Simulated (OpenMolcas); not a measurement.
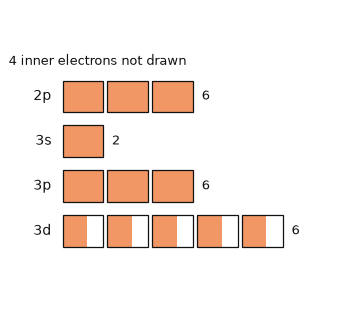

The outer shells of the leading configuration of the lowest level: a box for each of the 2l + 1 orbitals, shaded by the share of the shell that is filled, with the electron count at the right.

Fe²⁺: multiconfigurational calculation (part 1 of 2)

- system: Fe²⁺, among 4 point charges of −2 e at 1.83 Å, square (D4h), whose field is part of the energies.
- method: state-averaged CASSCF, active space 6 electrons in the shell 3d, basis ANO-RCC-VDZP, DKH2 scalar Hamiltonian, spin-orbit coupling by RASSI with atomic mean-field integrals (OpenMolcas)

### Input file
```
&GATEWAY
Coord
1

Fe 0.0 0.0 0.0
Basis=ANO-RCC-VDZP
Group=XYZ
NoMove
AngMom=0.0 0.0 0.0
AMFI
XField
2 Angstrom 0
1.830000 0.000000 0.000000 -2.000000
0.000000 1.830000 0.000000 -2.000000
&SEWARD
&RASSCF
FileOrb=start.orb
Symmetry=1
Spin=5
nActEl=6 0 0
Inactive=3 6
Ras2=5 0
CIRoot=5 5 1
SDav=5
CIMx=300
Iter=120 100
PrWF=0.3
OrbListing=Nothing
MaxOrb=0
>>> COPY $Project.JobIph JOB001
&RASSCF
FileOrb=start.orb
Symmetry=1
Spin=3
nActEl=6 0 0
Inactive=3 6
Ras2=5 0
CIRoot=45 45 1
SDav=45
CIMx=300
Iter=120 100
PrWF=0.3
OrbListing=Nothing
MaxOrb=0
>>> COPY $Project.JobIph JOB002
&RASSCF
FileOrb=start.orb
Symmetry=1
Spin=1
nActEl=6 0 0
Inactive=3 6
Ras2=5 0
CIRoot=50 50 1
SDav=50
CIMx=300
Iter=120 100
PrWF=0.3
OrbListing=Nothing
MaxOrb=0
>>> COPY $Project.JobIph JOB003
&RASSI
NrOfJobIphs=3 5 45 50
1 2 3 4 5
1 2 3 4 5 6 7 8 9 10 11 12 13 14 15 16 17 18 19 20 21 22 23 24 25 26 27
28 29 30 31 32 33 34 35 36 37 38 39 40 41 42 43 44 45
1 2 3 4 5 6 7 8 9 10 11 12 13 14 15 16 17 18 19 20 21 22 23 24 25 26 27
28 29 30 31 32 33 34 35 36 37 38 39 40 41 42 43 44 45 46 47 48 49 50
IphNames
JOB001
JOB002
JOB003
EJob
SpinOrbit
DIPRint=1.0
SOCoupling=1000.0
Subsets=2
Property=9
'ANGMOM' 1 'ANGMOM' 2 'ANGMOM' 3 'MLTPL  1' 1 'MLTPL  1' 2 'MLTPL  1' 3
'AMFI' 1 'AMFI' 2 'AMFI' 3
SOProperty=3
'ANGMOM' 1 'ANGMOM' 2 'ANGMOM' 3
```

The file start.orb holds starting orbitals from an earlier step. A driver script formed the levels outside the program, from RASSI's spin-orbit matrix and the active-space energies, averaged over the components of each term or state.

Command:
```bash
OMP_NUM_THREADS=1 MOLCAS_MEM=1689 MOLCAS_PROJECT=a pymolcas a.inp > a.log  # once for each step of the input, in one work folder
```

### Log (extracts)
```
--- SEWARD ---
Basis set label: FE.ANO-RCC...5S4P2D1F.

      Electronic valence basis set:
      ------------------
      Associated Effective Charge  26.000000 au
      Associated Actual Charge     26.000000 au
      Nuclear Model: Point charge

      Shell  nPrim  nBasis  Cartesian Spherical Contaminant
         s      21       5        X
         p      15       4        X
         d      10       2                 X
         f       6       1                 X
                  Relativistic Douglas-Kroll-Hess integrals:
                    - DKH order of Hamiltonian: 2
                    - DKH order of Properties : 0
                  Atomic mean-field integrals
--- RASSCF ---
Wave function specifications:
      -----------------------------

      Number of closed shell electrons          18
      Number of electrons in active shells       6
      Max number of holes in RAS1 space          0
      Max nr of electrons in RAS3 space          0
      Number of inactive orbitals                9
      Number of active orbitals                  5
      Number of secondary orbitals              20
      Spin quantum number                      2.0
      State symmetry                             1
Orbital specifications:
      -----------------------

      Symmetry species                           1   2
                                                ag  au
      Frozen orbitals                            0   0
      Inactive orbitals                          3   6
      Active orbitals                            5   0
      RAS1 orbitals                              0   0
      RAS2 orbitals                              5   0
      RAS3 orbitals                              0   0
      Secondary orbitals                         7  13
      Deleted orbitals                           0   0
      Number of basis functions                 15  19
      Number of CSFs                             5
      Number of root(s) required                 5
      Iter CI   SX   CI       RASSCF       Energy    max ROT     max BLB   max BLB  Level Ln srch  Step   QN
          iter iter root      energy       change     param      element    value   shift minimum  type update
 Nr of preliminary CI iterations:   1
      Total energies have been shifted. Add                -1000.00 au
        1   1    8    0  -275.11648381    0.00E+00   1.03E-01*   8  15 1  2.52E-01*  0.48   0.00    SX    NO
        2   1    8    0  -275.17555590   -5.91E-02* -7.87E-02    6  12 2  1.24E-01*  0.61   0.00    SX    NO
        3   1    7    0  -275.19204514   -1.65E-02*  4.60E-02    8  15 1  4.77E-02*  0.53   0.00    SX    NO
        4   1    7    0  -275.19805229   -6.01E-03* -4.07E-02    6   9 1 -3.52E-02*  0.56   0.00    SX    NO
        5   1    7    0  -275.20083085   -2.78E-03*  7.85E-02    6   9 1 -2.32E-02*  0.53   1.90    QN   YES
        6   1    7    0  -275.20397466   -3.14E-03*  4.22E-02    6  12 2 -1.73E-02*  0.51   1.59    LS   YES
        7   1    7    0  -275.20447295   -4.98E-04*  2.01E-02    6  12 2 -2.08E-02*  0.50   1.10    QN   YES
        8   1    7    0  -275.20521589   -7.43E-04*  2.78E-02    6  10 1 -1.19E-02*  0.50   2.50    LS   YES
        9   1    7    0  -275.20573078   -5.15E-04*  4.24E-02    6  10 1 -1.17E-02*  0.50   1.43    QN   YES
       10   1    7    0  -275.20637093   -6.40E-04*  5.54E-02    6  12 2  9.52E-03*  0.48   2.50    LS   YES
       11   1    7    0  -275.20675346   -3.83E-04*  1.72E-02    6  12 2  7.63E-03*  0.46   1.20    QN   YES
       12   1    6    0  -275.20690858   -1.55E-04*  8.79E-03    8  15 1  4.03E-03*  0.45   1.52    LS   YES
       13   1    6    0  -275.20692936   -2.08E-05*  4.49E-03    8  15 1  3.19E-03*  0.45   1.02    QN   YES
       14   1    6    0  -275.20694048   -1.11E-05*  6.97E-04    6  12 2 -6.64E-04*  0.45   1.16    QN   YES
       15   1    4    0  -275.20694102   -5.35E-07*  1.82E-04    6  12 2 -1.38E-04*  0.45   1.10    QN   YES
       16   1    5    0  -275.20694103   -1.51E-08*  2.72E-05    8  15 1 -2.48E-05   0.45   1.15    QN   YES
       17   1    3    0  -275.20694104   -6.73E-10  -3.62E-06    8  15 1 -5.55E-06   0.45   1.15    QN   YES
      Convergence after 17 iterations
       18   1    3    0  -275.20694104   -2.98E-11  -3.62E-06    6  12 2  1.20E-06   0.45   1.15    QN   YES
      Natural orbitals and occupation numbers for root  1
      sym 1:   1.000000   1.000000   2.000000   1.000000   1.000000
      Natural orbitals and occupation numbers for root  2
      sym 1:   1.000000   2.000000   1.000000   1.000000   1.000000
      Natural orbitals and occupation numbers for root  3
      sym 1:   1.000000   2.000000   1.000000   1.000000   1.000000
::    RASSCF root number  1 Total energy:  -1275.28211053
::    RASSCF root number  2 Total energy:  -1275.22730891
::    RASSCF root number  3 Total energy:  -1275.22730891
::    RASSCF root number  4 Total energy:  -1275.16559993
::    RASSCF root number  5 Total energy:  -1275.13237690
--- RASSCF ---
Wave function specifications:
      -----------------------------

      Number of closed shell electrons          18
      Number of electrons in active shells       6
      Max number of holes in RAS1 space          0
      Max nr of electrons in RAS3 space          0
      Number of inactive orbitals                9
      Number of active orbitals                  5
      Number of secondary orbitals              20
      Spin quantum number                      1.0
      State symmetry                             1
Orbital specifications:
      -----------------------

      Symmetry species                           1   2
                                                ag  au
      Frozen orbitals                            0   0
      Inactive orbitals                          3   6
      Active orbitals                            5   0
      RAS1 orbitals                              0   0
      RAS2 orbitals                              5   0
      RAS3 orbitals                              0   0
      Secondary orbitals                         7  13
      Deleted orbitals                           0   0
      Number of basis functions                 15  19
      Number of CSFs                            45
      Number of root(s) required                45
      Iter CI   SX   CI       RASSCF       Energy    max ROT     max BLB   max BLB  Level Ln srch  Step   QN
          iter iter root      energy       change     param      element    value   shift minimum  type update
 Nr of preliminary CI iterations:   1
      Total energies have been shifted. Add                -1000.00 au
        1   1    7    0  -275.05501309    0.00E+00  -1.00E-02    8  15 1 -2.36E-02*  0.47   0.00    SX    NO
        2   1    8    0  -275.05588701   -8.74E-04* -6.05E-03    4  12 2 -1.65E-02*  0.45   0.00    SX    NO
        3   1    7    0  -275.05608714   -2.00E-04*  2.92E-03    4  12 2  6.39E-03*  0.47   0.00    SX    NO
        4   1    7    0  -275.05616439   -7.73E-05* -3.20E-03    5  11 2 -3.64E-03*  0.46   0.00    SX    NO
        5   1    7    0  -275.05620260   -3.82E-05*  3.14E-03    4  12 2  2.91E-03*  0.47   1.08    QN   YES
        6   1    7    0  -275.05623427   -3.17E-05*  4.62E-03    4  12 2  2.40E-03*  0.47   2.50    LS   YES
        7   1    7    0  -275.05625553   -2.13E-05*  1.93E-03    4  12 2  1.64E-03*  0.47   1.21    QN   YES
        8   1    6    0  -275.05626011   -4.57E-06*  1.39E-03    6  10 1  4.86E-04*  0.47   1.72    LS   YES
        9   1    6    0  -275.05626108   -9.75E-07* -7.13E-04    5  11 2 -7.86E-04*  0.47   1.00    QN   YES
       10   1    6    0  -275.05626253   -1.45E-06* -6.93E-04    5  11 2 -4.62E-04*  0.47   1.97    LS   YES
       11   1    5    0  -275.05626300   -4.66E-07*  1.34E-04    4  12 2 -1.49E-04*  0.47   1.00    QN   YES
       12   1    5    0  -275.05626308   -8.54E-08*  7.24E-05    4  11 1 -5.26E-05   0.47   1.54    LS   YES
       13   1    5    0  -275.05626309   -1.20E-08* -1.89E-05    4  12 2  2.57E-05   0.47   1.00    QN   YES
       14   1    4    0  -275.05626309   -5.79E-10  -2.99E-06    4  12 2  4.69E-06   0.47   1.24    QN   YES
      Convergence after 14 iterations
       15   1    4    0  -275.05626309   -4.02E-11  -2.99E-06    8  15 1  8.33E-07   0.47   1.24    QN   YES
      Natural orbitals and occupation numbers for root  1
      sym 1:   1.927399   1.074995   0.980366   1.715256   0.301983
      Natural orbitals and occupation numbers for root  2
      sym 1:   1.715256   0.980366   1.074995   1.927399   0.301983
      Natural orbitals and occupation numbers for root  3
      sym 1:   1.816661   1.000295   1.988235   1.000295   0.194513
::    RASSCF root number  1 Total energy:  -1275.17935342
::    RASSCF root number  2 Total energy:  -1275.17935342
::    RASSCF root number  3 Total energy:  -1275.17377822
::    RASSCF root number  4 Total energy:  -1275.16598198
::    RASSCF root number  5 Total energy:  -1275.16322005
::    RASSCF root number  6 Total energy:  -1275.16147622
::    RASSCF root number  7 Total energy:  -1275.16147621
::    RASSCF root number  8 Total energy:  -1275.14545420
::    RASSCF root number  9 Total energy:  -1275.14416592
::    RASSCF root number 10 Total energy:  -1275.14398161
::    RASSCF root number 11 Total energy:  -1275.13953517
::    RASSCF root number 12 Total energy:  -1275.13953516
::    RASSCF root number 13 Total energy:  -1275.13293707
::    RASSCF root number 14 Total energy:  -1275.13162198
::    RASSCF root number 15 Total energy:  -1275.12771431
::    RASSCF root number 16 Total energy:  -1275.12771431
::    RASSCF root number 17 Total energy:  -1275.11655446
::    RASSCF root number 18 Total energy:  -1275.11655446
::    RASSCF root number 19 Total energy:  -1275.09625583
::    RASSCF root number 20 Total energy:  -1275.09625582
::    RASSCF root number 21 Total energy:  -1275.09405000
::    RASSCF root number 22 Total energy:  -1275.07618611
::    RASSCF root number 23 Total energy:  -1275.07618608
::    RASSCF root number 24 Total energy:  -1275.07417891
::    RASSCF root number 25 Total energy:  -1275.06442612
::    RASSCF root number 26 Total energy:  -1275.04716501
::    RASSCF root number 27 Total energy:  -1275.04716500
::    RASSCF root number 28 Total energy:  -1275.04526686
::    RASSCF root number 29 Total energy:  -1275.04401603
::    RASSCF root number 30 Total energy:  -1275.04043844
--- RASSCF ---
Wave function specifications:
      -----------------------------

      Number of closed shell electrons          18
      Number of electrons in active shells       6
      Max number of holes in RAS1 space          0
      Max nr of electrons in RAS3 space          0
      Number of inactive orbitals                9
      Number of active orbitals                  5
      Number of secondary orbitals              20
      Spin quantum number                      0.0
      State symmetry                             1
Orbital specifications:
      -----------------------

      Symmetry species                           1   2
                                                ag  au
      Frozen orbitals                            0   0
      Inactive orbitals                          3   6
      Active orbitals                            5   0
      RAS1 orbitals                              0   0
      RAS2 orbitals                              5   0
      RAS3 orbitals                              0   0
      Secondary orbitals                         7  13
      Deleted orbitals                           0   0
      Number of basis functions                 15  19
      Number of CSFs                            50
      Number of root(s) required                50
      Iter CI   SX   CI       RASSCF       Energy    max ROT     max BLB   max BLB  Level Ln srch  Step   QN
          iter iter root      energy       change     param      element    value   shift minimum  type update
 Nr of preliminary CI iterations:   1
      Total energies have been shifted. Add                -1000.00 au
        1   1    7    0  -274.98148185    0.00E+00   4.97E-03    8  15 1 -1.15E-02*  0.46   0.00    SX    NO
        2   1    7    0  -274.98167972   -1.98E-04*  2.31E-03    4  12 2 -9.05E-03*  0.45   0.00    SX    NO
        3   1    7    0  -274.98171867   -3.89E-05*  1.43E-03    4  12 2  3.35E-03*  0.46   0.00    SX    NO
        4   1    7    0  -274.98173077   -1.21E-05*  1.08E-03    4  12 2 -2.35E-03*  0.45   0.00    SX    NO
        5   1    6    0  -274.98173531   -4.55E-06* -3.18E-04    4  12 2  1.50E-03*  0.45   0.71    QN   YES
        6   1    6    0  -274.98173759   -2.27E-06* -5.66E-04    4  12 2  3.24E-04*  0.45   1.47    QN   YES
        7   1    6    0  -274.98173849   -9.04E-07* -4.79E-04    7   9 1 -1.23E-04*  0.45   1.51    QN   YES
        8   1    6    0  -274.98173879   -2.98E-07*  2.51E-04    4  12 2 -9.10E-05   0.45   1.31    QN   YES
        9   1    5    0  -274.98173885   -6.32E-08* -1.82E-04    7  10 1 -4.93E-05   0.46   1.53    QN   YES
       10   1    5    0  -274.98173888   -2.47E-08*  7.12E-05    7   9 1  2.75E-05   0.46   1.40    QN   YES
       11   1    5    0  -274.98173888   -5.98E-09   1.72E-05    4  12 2  1.25E-05   0.46   1.27    QN   YES
      Convergence after 11 iterations
       12   1    5    0  -274.98173888   -6.45E-10   1.72E-05    6  11 1 -2.74E-06   0.46   1.27    QN   YES
      Natural orbitals and occupation numbers for root  1
      sym 1:   1.983169   1.007037   1.405957   1.007037   0.596800
      Natural orbitals and occupation numbers for root  2
      sym 1:   1.976687   1.018985   1.346261   1.018984   0.639083
      Natural orbitals and occupation numbers for root  3
      sym 1:   1.897293   1.781822   0.980971   1.111271   0.228644
::    RASSCF root number  1 Total energy:  -1275.12630784
::    RASSCF root number  2 Total energy:  -1275.12593194
::    RASSCF root number  3 Total energy:  -1275.11527871
::    RASSCF root number  4 Total energy:  -1275.11527869
::    RASSCF root number  5 Total energy:  -1275.11374937
::    RASSCF root number  6 Total energy:  -1275.10733916
::    RASSCF root number  7 Total energy:  -1275.10167846
::    RASSCF root number  8 Total energy:  -1275.10167846
::    RASSCF root number  9 Total energy:  -1275.09758667
::    RASSCF root number 10 Total energy:  -1275.09478913
::    RASSCF root number 11 Total energy:  -1275.09478912
::    RASSCF root number 12 Total energy:  -1275.08856021
::    RASSCF root number 13 Total energy:  -1275.07907072
::    RASSCF root number 14 Total energy:  -1275.07741280
::    RASSCF root number 15 Total energy:  -1275.07741279
::    RASSCF root number 16 Total energy:  -1275.07683865
::    RASSCF root number 17 Total energy:  -1275.06401884
::    RASSCF root number 18 Total energy:  -1275.06175556
::    RASSCF root number 19 Total energy:  -1275.05783270
::    RASSCF root number 20 Total energy:  -1275.04586036
::    RASSCF root number 21 Total energy:  -1275.04161141
::    RASSCF root number 22 Total energy:  -1275.04161141
::    RASSCF root number 23 Total energy:  -1275.03834296
::    RASSCF root number 24 Total energy:  -1275.02427635
::    RASSCF root number 25 Total energy:  -1275.02314520
::    RASSCF root number 26 Total energy:  -1275.02314519
::    RASSCF root number 27 Total energy:  -1275.02072105
::    RASSCF root number 28 Total energy:  -1275.02072105
::    RASSCF root number 29 Total energy:  -1274.99978788
::    RASSCF root number 30 Total energy:  -1274.98638519
```

(Continued in part 2.) Outcome of the run: converged.

The OpenMolcas run behind this took 28 s of wall time on one thread of Arm Neoverse V1. The host was shared with other jobs, which can slow a run.
